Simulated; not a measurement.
# SiH₂Cl (doublet): PBE, r2SCAN, PBE0, B3LYP, r2SCANh over a scan of the distance Cl1–H2 along a hydrogen transfer, cc-pVTZ

Aim: run SiH₂Cl (doublet) with these functionals over a scan of the distance Cl1–H2 along a hydrogen transfer, and hold them against the top wave-function level at the same points.

Method: cc-pVTZ, all electrons in the functionals; program: unnamed code, Gaussian basis.

Plan: PBE, r2SCAN, PBE0, B3LYP, r2SCANh, at 1.279 Å; 1.339 Å; 1.458 Å; 1.578 Å; 1.698 Å.

## (1) The geometry

The geometry derives from fragments relaxed apart (PBE0/def2-TZVP) and kept rigid, so it is no stationary point. A hydrogen atom is moved between rigid fragments.

4 atoms, charge 0, spin multiplicity 2.

Atoms are counted from 1 here; the program's logs count them from 0.

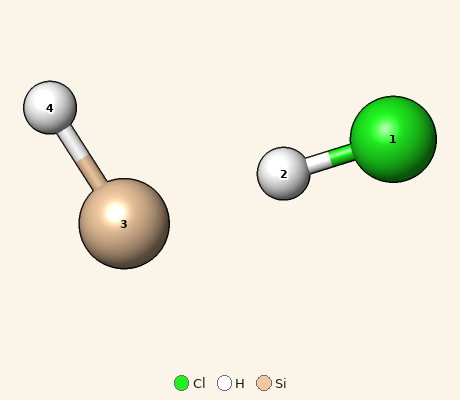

The structure; chlorine green, hydrogen white, silicon light orange; atoms are numbered from 1 in the order of the file.

As a file:

```xyz
4
charge 0, multiplicity 2
Cl   -1.4184    0.0227    0.0000
H    -0.1396    0.0227    0.0000
Si    1.7196    0.0227    0.0000
H     2.1160   -1.4568    0.0000
```

No dispersion term is added. B3LYP takes the VWN-RPA correlation.

The geometry shown and the zero of energy belong to the point 1.279 Å. The yardstick, UCCSDT(Q), and other wave-function levels (R restricted, U unrestricted, valence and pair active spaces) come from earlier runs.

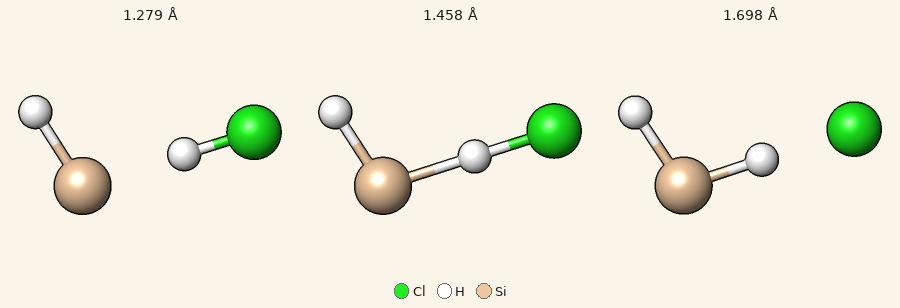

Three points of the scan; sticks are drawn by distance.

## (2) PBE, 1.279 Å

Contents of in.yaml:

```yaml
crystal:
  periodic: [false, false, false]
  atoms:
    - {symbol: Cl, position_ang: [-1.418422, 0.022748, 0.000000]}
    - {symbol: H, position_ang: [-0.139622, 0.022748, 0.000000]}
    - {symbol: Si, position_ang: [1.719578, 0.022748, 0.000000]}
    - {symbol: H, position_ang: [2.116013, -1.456765, 0.000000]}
basis:
  gaussian: {orbitals: cc-pVTZ}
magnetization: {spin_polarized: true, initial_magnetization: 1}
hamiltonian: {xc: {name: PBE}}
output: {orbitals: {seedname: orbitals}}
```

The run is started by

```bash
$ dft run in.yaml --threads 2 --pin off --events-out ev --progress --plain --max-ram 16896MiB --backend cuda --devices 0, --max-vram 18GiB
```

Output (excerpt; [...] marks lines left out):

```text
Functional definition: PBE
  name "PBE"
  cite "Perdew, Burke & Ernzerhof, Phys. Rev. Lett. 77, 3865 (1996) doi:10.1103/PhysRevLett.77.3865"
  parent pbe
[...]
668 factors; their error is unknown
[...]
mean field -20421.33514619 eV, -750.4702245443 hartree, gradient 6.0e-6 eV, S^2 0.754796; 5 other end points of the search recorded, 0 dependent functions left out
reference -20421.33517731 eV, -750.4702256880 hartree; 17, 16 occupied and 79, 80 virtual orbitals, 668 factors
Total energy: -20421.33517731 eV, -750.4702256880 hartree
```

Wall time 1.6 s (1 × H100 (card shared with other runs) with 2 threads of AMD EPYC 7R13, shared host); peak host memory 0.79 GiB.

From the report: ⟨S²⟩ of the determinant 0.755 (pure doublet: 0.75).

## (3) PBE, 1.339 Å

Contents of in.yaml:

```yaml
crystal:
  periodic: [false, false, false]
  atoms:
    - {symbol: Cl, position_ang: [-1.419347, 0.022748, 0.000000]}
    - {symbol: H, position_ang: [-0.080347, 0.022748, 0.000000]}
    - {symbol: Si, position_ang: [1.718653, 0.022748, 0.000000]}
    - {symbol: H, position_ang: [2.115087, -1.456765, 0.000000]}
basis:
  gaussian: {orbitals: cc-pVTZ}
magnetization: {spin_polarized: true, initial_magnetization: 1}
hamiltonian: {xc: {name: PBE}}
output: {orbitals: {seedname: orbitals}}
```

Launched as before.

Output (excerpt; [...] marks lines left out):

```text
Functional definition: PBE
  name "PBE"
  cite "Perdew, Burke & Ernzerhof, Phys. Rev. Lett. 77, 3865 (1996) doi:10.1103/PhysRevLett.77.3865"
  parent pbe
[...]
668 factors; their error is unknown
[...]
mean field -20421.41129604 eV, -750.4730229998 hartree, gradient 6.1e-6 eV, S^2 0.754772; 8 other end points of the search recorded, 0 dependent functions left out
reference -20421.41132704 eV, -750.4730241391 hartree; 17, 16 occupied and 79, 80 virtual orbitals, 668 factors
Total energy: -20421.41132704 eV, -750.4730241391 hartree
```

Run time: 6 s. Hardware: 1 × H100 (card shared with other runs) with 2 threads of AMD EPYC 7R13, shared host; peak host memory 0.79 GiB.

From the report: ⟨S²⟩ of the determinant 0.755 (pure doublet: 0.75).

From 1.279 Å: -0.076 eV.

## (4) PBE, 1.458 Å

Contents of in.yaml:

```yaml
crystal:
  periodic: [false, false, false]
  atoms:
    - {symbol: Cl, position_ang: [-1.421177, 0.022748, 0.000000]}
    - {symbol: H, position_ang: [0.036823, 0.022748, 0.000000]}
    - {symbol: Si, position_ang: [1.716823, 0.022748, 0.000000]}
    - {symbol: H, position_ang: [2.113257, -1.456765, 0.000000]}
basis:
  gaussian: {orbitals: cc-pVTZ}
magnetization: {spin_polarized: true, initial_magnetization: 1}
hamiltonian: {xc: {name: PBE}}
output: {orbitals: {seedname: orbitals}}
```

The command is unchanged.

Output (excerpt; [...] marks lines left out):

```text
Functional definition: PBE
  name "PBE"
  cite "Perdew, Burke & Ernzerhof, Phys. Rev. Lett. 77, 3865 (1996) doi:10.1103/PhysRevLett.77.3865"
  parent pbe
[...]
668 factors; their error is unknown
[...]
mean field -20421.40246995 eV, -750.4726986470 hartree, gradient 8.7e-6 eV, S^2 0.754751; 9 other end points of the search recorded, 0 dependent functions left out
reference -20421.40250067 eV, -750.4726997758 hartree; 17, 16 occupied and 79, 80 virtual orbitals, 668 factors
Total energy: -20421.40250067 eV, -750.4726997758 hartree
```

Run time: 3 s. Hardware: 1 × H100 (card shared with other runs) with 2 threads of AMD EPYC 7R13, shared host; peak host memory 0.79 GiB.

From the report: ⟨S²⟩ of the determinant 0.755 (pure doublet: 0.75).

From 1.279 Å: -0.067 eV.

## (5) PBE, 1.578 Å

Contents of in.yaml:

```yaml
crystal:
  periodic: [false, false, false]
  atoms:
    - {symbol: Cl, position_ang: [-1.423022, 0.022748, 0.000000]}
    - {symbol: H, position_ang: [0.154978, 0.022748, 0.000000]}
    - {symbol: Si, position_ang: [1.714978, 0.022748, 0.000000]}
    - {symbol: H, position_ang: [2.111412, -1.456765, 0.000000]}
basis:
  gaussian: {orbitals: cc-pVTZ}
magnetization: {spin_polarized: true, initial_magnetization: 1}
hamiltonian: {xc: {name: PBE}}
output: {orbitals: {seedname: orbitals}}
```

Same command.

Output (excerpt; [...] marks lines left out):

```text
Functional definition: PBE
  name "PBE"
  cite "Perdew, Burke & Ernzerhof, Phys. Rev. Lett. 77, 3865 (1996) doi:10.1103/PhysRevLett.77.3865"
  parent pbe
[...]
668 factors; their error is unknown
[...]
mean field -20421.26910256 eV, -750.4677974856 hartree, gradient 1.2e-5 eV, S^2 0.754597; 10 other end points of the search recorded, 0 dependent functions left out
reference -20421.26913300 eV, -750.4677986044 hartree; 17, 16 occupied and 79, 80 virtual orbitals, 668 factors
Total energy: -20421.26913300 eV, -750.4677986044 hartree
```

Run time: 2.3 s. Hardware: 1 × H100 (card shared with other runs) with 2 threads of AMD EPYC 7R13, shared host; peak host memory 0.79 GiB.

From the report: ⟨S²⟩ of the determinant 0.755 (pure doublet: 0.75).

From 1.279 Å: +0.066 eV.

## (6) PBE, 1.698 Å

Contents of in.yaml:

```yaml
crystal:
  periodic: [false, false, false]
  atoms:
    - {symbol: Cl, position_ang: [-1.424867, 0.022748, 0.000000]}
    - {symbol: H, position_ang: [0.273133, 0.022748, 0.000000]}
    - {symbol: Si, position_ang: [1.713133, 0.022748, 0.000000]}
    - {symbol: H, position_ang: [2.109567, -1.456765, 0.000000]}
basis:
  gaussian: {orbitals: cc-pVTZ}
magnetization: {spin_polarized: true, initial_magnetization: 1}
hamiltonian: {xc: {name: PBE}}
output: {orbitals: {seedname: orbitals}}
```

Same command.

Output (excerpt; [...] marks lines left out):

```text
Functional definition: PBE
  name "PBE"
  cite "Perdew, Burke & Ernzerhof, Phys. Rev. Lett. 77, 3865 (1996) doi:10.1103/PhysRevLett.77.3865"
  parent pbe
[...]
668 factors; their error is unknown
[...]
mean field -20421.00317568 eV, -750.4580248530 hartree, gradient 1.4e-5 eV, S^2 0.754161; 11 other end points of the search recorded, 0 dependent functions left out
reference -20421.00320593 eV, -750.4580259647 hartree; 17, 16 occupied and 79, 80 virtual orbitals, 668 factors
Total energy: -20421.00320593 eV, -750.4580259647 hartree
```

Wall time 4.1 s (1 × H100 (card shared with other runs) with 2 threads of AMD EPYC 7R13, shared host); peak host memory 0.8 GiB.

From the report: ⟨S²⟩ of the determinant 0.754 (pure doublet: 0.75).

From 1.279 Å: +0.332 eV.

## (7) r2SCAN, 1.279 Å

Contents of in.yaml:

```yaml
crystal:
  periodic: [false, false, false]
  atoms:
    - {symbol: Cl, position_ang: [-1.418422, 0.022748, 0.000000]}
    - {symbol: H, position_ang: [-0.139622, 0.022748, 0.000000]}
    - {symbol: Si, position_ang: [1.719578, 0.022748, 0.000000]}
    - {symbol: H, position_ang: [2.116013, -1.456765, 0.000000]}
basis:
  gaussian: {orbitals: cc-pVTZ}
magnetization: {spin_polarized: true, initial_magnetization: 1}
hamiltonian: {xc: {name: r2SCAN}}
output: {forces: true}
```

The command is unchanged.

Output:

```text
Functional definition: r2SCAN
  name "r2SCAN"
  cite "Furness, Kaplan, Ning, Perdew & Sun, J. Phys. Chem. Lett. 11, 8208 (2020) doi:10.1021/acs.jpclett.0c02405"
  cite "Furness, Kaplan, Ning, Perdew & Sun, J. Phys. Chem. Lett. 11, 9248 (2020) doi:10.1021/acs.jpclett.0c03077"
  parent r2scan
  parameter k0 = 0.174
  parameter k1 = 0.065
  parameter a1 = 4.9479
  exchange = r2scan_x(k0 = k0, k1 = k1, a1 = a1)
  correlation = r2scan_c
668 factors; their error is unknown
mean field evaluation 1: about -20428.0287 eV, gradient 1.1e1 eV
mean field evaluation 2: about -20427.8036 eV, gradient 1.3e1 eV
mean field evaluation 4: about -20428.9021 eV, gradient 1.0e0 eV
mean field evaluation 8: about -20428.8766 eV, gradient 3.1e-2 eV
mean field evaluation 16: about -20428.8766 eV, gradient 4.0e-5 eV
mean field evaluation 32: about -20428.8766 eV, gradient 4.3e-9 eV
mean field evaluation 64: about -20428.0331 eV, gradient 4.4e0 eV
mean field -20428.87662187 eV, -750.7473686639 hartree, gradient 2.2e-9 eV, S^2 0.760186; 5 other end points of the search recorded, 0 dependent functions left out
the calculation of the forces begins
reference -20428.87663228 eV, -750.7473690465 hartree; 17, 16 occupied and 79, 80 virtual orbitals, 668 factors
Total energy: -20428.87663228 eV, -750.7473690465 hartree
Atom 0 at    -1.418422     0.022748     0.000000 Å, force    -2.902262    -0.054557     0.000000 eV/Å
Atom 1 at    -0.139622     0.022748     0.000000 Å, force     1.676123     0.056322    -0.000000 eV/Å
Atom 2 at     1.719578     0.022748     0.000000 Å, force     1.284369    -0.051366     0.000000 eV/Å
Atom 3 at     2.116013    -1.456765     0.000000 Å, force    -0.058229     0.049601    -0.000000 eV/Å
Dipole moment:     0.472160    -0.038556     0.000000 e Å
```

Run time: 2.7 s. Hardware: 1 × H100 (card shared with other runs) with 2 threads of AMD EPYC 7R13, shared host; peak host memory 0.81 GiB.

From the report: ⟨S²⟩ of the determinant 0.760 (pure doublet: 0.75).

## (8) r2SCAN, 1.339 Å

Contents of in.yaml:

```yaml
crystal:
  periodic: [false, false, false]
  atoms:
    - {symbol: Cl, position_ang: [-1.419347, 0.022748, 0.000000]}
    - {symbol: H, position_ang: [-0.080347, 0.022748, 0.000000]}
    - {symbol: Si, position_ang: [1.718653, 0.022748, 0.000000]}
    - {symbol: H, position_ang: [2.115087, -1.456765, 0.000000]}
basis:
  gaussian: {orbitals: cc-pVTZ}
magnetization: {spin_polarized: true, initial_magnetization: 1}
hamiltonian: {xc: {name: r2SCAN}}
output: {forces: true}
```

Launched as before.

Output:

```text
Functional definition: r2SCAN
  name "r2SCAN"
  cite "Furness, Kaplan, Ning, Perdew & Sun, J. Phys. Chem. Lett. 11, 8208 (2020) doi:10.1021/acs.jpclett.0c02405"
  cite "Furness, Kaplan, Ning, Perdew & Sun, J. Phys. Chem. Lett. 11, 9248 (2020) doi:10.1021/acs.jpclett.0c03077"
  parent r2scan
  parameter k0 = 0.174
  parameter k1 = 0.065
  parameter a1 = 4.9479
  exchange = r2scan_x(k0 = k0, k1 = k1, a1 = a1)
  correlation = r2scan_c
668 factors; their error is unknown
mean field evaluation 1: about -20428.0505 eV, gradient 1.1e1 eV
mean field evaluation 2: about -20427.0813 eV, gradient 1.7e1 eV
mean field evaluation 4: about -20428.9603 eV, gradient 1.3e0 eV
mean field evaluation 8: about -20428.9385 eV, gradient 4.4e-2 eV
mean field evaluation 16: about -20428.9385 eV, gradient 4.7e-5 eV
mean field evaluation 32: about -20428.7734 eV, gradient 5.6e-2 eV
mean field -20428.93847967 eV, -750.7496418961 hartree, gradient 1.8e-8 eV, S^2 0.760098; 5 other end points of the search recorded, 0 dependent functions left out
the calculation of the forces begins
reference -20428.93849008 eV, -750.7496422787 hartree; 17, 16 occupied and 79, 80 virtual orbitals, 668 factors
Total energy: -20428.93849008 eV, -750.7496422787 hartree
Atom 0 at    -1.419347     0.022748     0.000000 Å, force    -1.654177    -0.062473     0.000000 eV/Å
Atom 1 at    -0.080347     0.022748     0.000000 Å, force     0.468575     0.060349    -0.000000 eV/Å
Atom 2 at     1.718653     0.022748     0.000000 Å, force     1.261622    -0.060942     0.000000 eV/Å
Atom 3 at     2.115087    -1.456765     0.000000 Å, force    -0.076020     0.063065     0.000000 eV/Å
Dipole moment:     0.545377    -0.039918     0.000000 e Å
```

It took 6.5 s on 1 × H100 (card shared with other runs) with 2 threads of AMD EPYC 7R13, shared host; peak host memory 0.82 GiB.

From the report: ⟨S²⟩ of the determinant 0.760 (pure doublet: 0.75).

From 1.279 Å: -0.062 eV.

## (9) r2SCAN, 1.458 Å

Contents of in.yaml:

```yaml
crystal:
  periodic: [false, false, false]
  atoms:
    - {symbol: Cl, position_ang: [-1.421177, 0.022748, 0.000000]}
    - {symbol: H, position_ang: [0.036823, 0.022748, 0.000000]}
    - {symbol: Si, position_ang: [1.716823, 0.022748, 0.000000]}
    - {symbol: H, position_ang: [2.113257, -1.456765, 0.000000]}
basis:
  gaussian: {orbitals: cc-pVTZ}
magnetization: {spin_polarized: true, initial_magnetization: 1}
hamiltonian: {xc: {name: r2SCAN}}
output: {forces: true}
```

Launched as before.

Output:

```text
Functional definition: r2SCAN
  name "r2SCAN"
  cite "Furness, Kaplan, Ning, Perdew & Sun, J. Phys. Chem. Lett. 11, 8208 (2020) doi:10.1021/acs.jpclett.0c02405"
  cite "Furness, Kaplan, Ning, Perdew & Sun, J. Phys. Chem. Lett. 11, 9248 (2020) doi:10.1021/acs.jpclett.0c03077"
  parent r2scan
  parameter k0 = 0.174
  parameter k1 = 0.065
  parameter a1 = 4.9479
  exchange = r2scan_x(k0 = k0, k1 = k1, a1 = a1)
  correlation = r2scan_c
668 factors; their error is unknown
mean field evaluation 1: about -20427.8365 eV, gradient 1.2e1 eV
mean field evaluation 2: about -20415.4836 eV, gradient 4.0e1 eV
mean field evaluation 4: about -20428.8763 eV, gradient 3.2e0 eV
mean field evaluation 8: about -20428.9412 eV, gradient 1.3e-1 eV
mean field evaluation 16: about -20428.9091 eV, gradient 1.2e-4 eV
mean field evaluation 32: about -20428.5806 eV, gradient 2.7e-6 eV
mean field -20428.90906109 eV, -750.7485607833 hartree, gradient 3.2e-6 eV, S^2 0.760139; 5 other end points of the search recorded, 0 dependent functions left out
the calculation of the forces begins
reference -20428.90907149 eV, -750.7485611655 hartree; 17, 16 occupied and 79, 80 virtual orbitals, 668 factors
Total energy: -20428.90907149 eV, -750.7485611655 hartree
Atom 0 at    -1.421177     0.022748     0.000000 Å, force    -0.417939    -0.080365     0.000000 eV/Å
Atom 1 at     0.036823     0.022748     0.000000 Å, force    -0.787917     0.065700    -0.000000 eV/Å
Atom 2 at     1.716823     0.022748     0.000000 Å, force     1.325759    -0.075100     0.000000 eV/Å
Atom 3 at     2.113257    -1.456765     0.000000 Å, force    -0.119902     0.089765    -0.000000 eV/Å
Dipole moment:     0.680978    -0.043187     0.000000 e Å
```

It took 4.2 s on 1 × H100 (card shared with other runs) with 2 threads of AMD EPYC 7R13, shared host; peak host memory 0.81 GiB.

From the report: ⟨S²⟩ of the determinant 0.760 (pure doublet: 0.75).

From 1.279 Å: -0.032 eV.

## (10) r2SCAN, 1.578 Å

Contents of in.yaml:

```yaml
crystal:
  periodic: [false, false, false]
  atoms:
    - {symbol: Cl, position_ang: [-1.423022, 0.022748, 0.000000]}
    - {symbol: H, position_ang: [0.154978, 0.022748, 0.000000]}
    - {symbol: Si, position_ang: [1.714978, 0.022748, 0.000000]}
    - {symbol: H, position_ang: [2.111412, -1.456765, 0.000000]}
basis:
  gaussian: {orbitals: cc-pVTZ}
magnetization: {spin_polarized: true, initial_magnetization: 1}
hamiltonian: {xc: {name: r2SCAN}}
output: {forces: true}
```

Launched as before.

Output:

```text
Functional definition: r2SCAN
  name "r2SCAN"
  cite "Furness, Kaplan, Ning, Perdew & Sun, J. Phys. Chem. Lett. 11, 8208 (2020) doi:10.1021/acs.jpclett.0c02405"
  cite "Furness, Kaplan, Ning, Perdew & Sun, J. Phys. Chem. Lett. 11, 9248 (2020) doi:10.1021/acs.jpclett.0c03077"
  parent r2scan
  parameter k0 = 0.174
  parameter k1 = 0.065
  parameter a1 = 4.9479
  exchange = r2scan_x(k0 = k0, k1 = k1, a1 = a1)
  correlation = r2scan_c
668 factors; their error is unknown
mean field evaluation 1: about -20427.3525 eV, gradient 1.4e1 eV
mean field evaluation 2: about -20386.1927 eV, gradient 6.1e1 eV
mean field evaluation 4: about -20428.7533 eV, gradient 2.6e0 eV
mean field evaluation 8: about -20428.7999 eV, gradient 1.7e-1 eV
mean field evaluation 16: about -20428.7676 eV, gradient 1.0e-4 eV
mean field evaluation 32: about -20428.2633 eV, gradient 9.8e-4 eV
mean field -20428.76755267 eV, -750.7433604445 hartree, gradient 6.0e-6 eV, S^2 0.760247; 5 other end points of the search recorded, 0 dependent functions left out
the calculation of the forces begins
reference -20428.76756303 eV, -750.7433608253 hartree; 17, 16 occupied and 79, 80 virtual orbitals, 668 factors
Total energy: -20428.76756303 eV, -750.7433608253 hartree
Atom 0 at    -1.423022     0.022748     0.000000 Å, force    -0.053449    -0.099914     0.000000 eV/Å
Atom 1 at     0.154978     0.022748     0.000000 Å, force    -1.585837     0.068534    -0.000000 eV/Å
Atom 2 at     1.714978     0.022748     0.000000 Å, force     1.809976    -0.084453     0.000000 eV/Å
Atom 3 at     2.111412    -1.456765     0.000000 Å, force    -0.170690     0.115834    -0.000000 eV/Å
Dipole moment:     0.780819    -0.046727     0.000000 e Å
```

Wall time 2.1 s (1 × H100 (card shared with other runs) with 2 threads of AMD EPYC 7R13, shared host); peak host memory 0.82 GiB.

From the report: ⟨S²⟩ of the determinant 0.760 (pure doublet: 0.75).

From 1.279 Å: +0.109 eV.

## (11) r2SCAN, 1.698 Å

Contents of in.yaml:

```yaml
crystal:
  periodic: [false, false, false]
  atoms:
    - {symbol: Cl, position_ang: [-1.424867, 0.022748, 0.000000]}
    - {symbol: H, position_ang: [0.273133, 0.022748, 0.000000]}
    - {symbol: Si, position_ang: [1.713133, 0.022748, 0.000000]}
    - {symbol: H, position_ang: [2.109567, -1.456765, 0.000000]}
basis:
  gaussian: {orbitals: cc-pVTZ}
magnetization: {spin_polarized: true, initial_magnetization: 1}
hamiltonian: {xc: {name: r2SCAN}}
output: {forces: true}
```

Same command.

Output:

```text
Functional definition: r2SCAN
  name "r2SCAN"
  cite "Furness, Kaplan, Ning, Perdew & Sun, J. Phys. Chem. Lett. 11, 8208 (2020) doi:10.1021/acs.jpclett.0c02405"
  cite "Furness, Kaplan, Ning, Perdew & Sun, J. Phys. Chem. Lett. 11, 9248 (2020) doi:10.1021/acs.jpclett.0c03077"
  parent r2scan
  parameter k0 = 0.174
  parameter k1 = 0.065
  parameter a1 = 4.9479
  exchange = r2scan_x(k0 = k0, k1 = k1, a1 = a1)
  correlation = r2scan_c
668 factors; their error is unknown
mean field evaluation 1: about -20426.6010 eV, gradient 1.5e1 eV
mean field evaluation 2: about -20376.9152 eV, gradient 6.5e1 eV
mean field evaluation 4: about -20428.4648 eV, gradient 3.3e0 eV
mean field evaluation 8: about -20428.5369 eV, gradient 2.1e-1 eV
mean field evaluation 16: about -20428.5047 eV, gradient 1.8e-4 eV
mean field evaluation 32: about -20427.8734 eV, gradient 1.4e-1 eV
mean field -20428.50473907 eV, -750.7337022228 hartree, gradient 5.4e-6 eV, S^2 0.759804; 4 other end points of the search recorded, 0 dependent functions left out
the calculation of the forces begins
reference -20428.50474937 eV, -750.7337026013 hartree; 17, 16 occupied and 79, 80 virtual orbitals, 668 factors
Total energy: -20428.50474937 eV, -750.7337026013 hartree
Atom 0 at    -1.424867     0.022748     0.000000 Å, force     0.005316    -0.118496    -0.000000 eV/Å
Atom 1 at     0.273133     0.022748     0.000000 Å, force    -2.970596     0.080356     0.000000 eV/Å
Atom 2 at     1.713133     0.022748     0.000000 Å, force     3.177128    -0.106417    -0.000000 eV/Å
Atom 3 at     2.109567    -1.456765     0.000000 Å, force    -0.211849     0.144556     0.000000 eV/Å
Dipole moment:     0.832224    -0.048903    -0.000000 e Å
```

Wall time 2.4 s (1 × H100 (card shared with other runs) with 2 threads of AMD EPYC 7R13, shared host); peak host memory 0.81 GiB.

From the report: ⟨S²⟩ of the determinant 0.760 (pure doublet: 0.75).

From 1.279 Å: +0.372 eV.

## (12) PBE0, 1.279 Å

Contents of in.yaml:

```yaml
crystal:
  periodic: [false, false, false]
  atoms:
    - {symbol: Cl, position_ang: [-1.418422, 0.022748, 0.000000]}
    - {symbol: H, position_ang: [-0.139622, 0.022748, 0.000000]}
    - {symbol: Si, position_ang: [1.719578, 0.022748, 0.000000]}
    - {symbol: H, position_ang: [2.116013, -1.456765, 0.000000]}
basis:
  gaussian: {orbitals: cc-pVTZ}
magnetization: {spin_polarized: true, initial_magnetization: 1}
hamiltonian: {xc: {name: PBE0}}
output: {forces: true, orbitals: {seedname: orbitals}}
```

Same command.

Output (excerpt; [...] marks lines left out):

```text
Functional definition: PBE0
  name "PBE0"
  cite "Adamo & Barone, J. Chem. Phys. 110, 6158 (1999) doi:10.1063/1.478522"
  cite "Perdew, Burke & Ernzerhof, Phys. Rev. Lett. 77, 3865 (1996) doi:10.1103/PhysRevLett.77.3865"
  parent pbe
[...]
703 factors; their error is unknown
[...]
mean field -20423.06600226 eV, -750.5338323317 hartree, gradient 7.1e-6 eV, S^2 0.757971; 2 other end points of the search recorded, 0 dependent functions left out
[...]
Total energy: -20423.06602580 eV, -750.5338331968 hartree
Atom 0 at    -1.418422     0.022748     0.000000 Å, force    -2.780156    -0.051876     0.000000 eV/Å
Atom 1 at    -0.139622     0.022748     0.000000 Å, force     1.462109     0.054979     0.000000 eV/Å
Atom 2 at     1.719578     0.022748     0.000000 Å, force     1.365517    -0.027477    -0.000000 eV/Å
Atom 3 at     2.116013    -1.456765     0.000000 Å, force    -0.047471     0.024374    -0.000000 eV/Å
Dipole moment:     0.478480    -0.036604     0.000000 e Å
```

It took 1.4 s on 1 × H100 (card shared with other runs) with 2 threads of AMD EPYC 7R13, shared host; peak host memory 0.82 GiB.

From the report: ⟨S²⟩ of the determinant 0.758 (pure doublet: 0.75).

(Part 1 of 3 ends here.)
